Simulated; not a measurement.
# Phonons of ScAl under compression and expansion

ScAl (space group Pm3̄m, No. 221), a = 3.344 Å. Phonons computed with PBEsol in the unnamed code at this volume V and at 0.97 and 1.03 V.

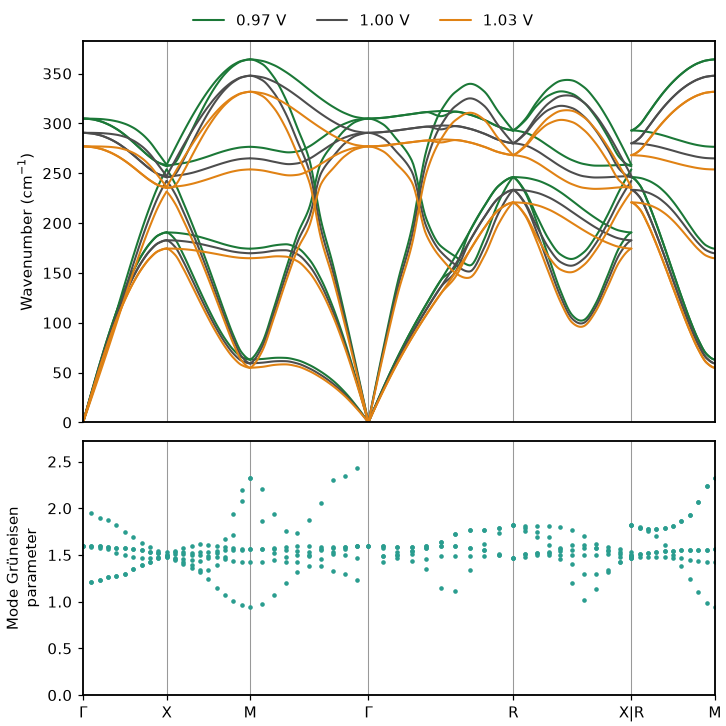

From 97 to 103 % of the volume the highest frequency goes from 364 cm⁻¹ to 332 cm⁻¹. Every branch softens as the crystal expands. The lower panel gives the mode Grüneisen parameters, −d ln ω / d ln V, one dot for each branch and wavevector. Their median on this path is 1.54.

The run says nothing on whether this crystal structure is the stable one.

Wall times in the study that this comes from, which may hold more runs than are used here (unnamed code, PBEsol, ScAl, 2 atoms, cutoff 420 eV), all on 4 threads of Arm Neoverse V2, shared host:

| run | k-mesh | q-mesh | runs | wall time |
| --- | --- | --- | --- | --- |
| SCF | 6×6×6 | – | 1 | 0.86 s |
| cell relaxation | 12×12×12 | – | 2 | 1.4 to 3.4 s each |
| DFPT phonons | 12×12×12 | – | 1 | 5.3 s |
| DFPT phonons | 12×12×12 | 4×4×4 | 3 | 2.4 to 2.5 min each |
| SCF | 12×12×12 | – | 2 | 0.7 to 0.71 s each |
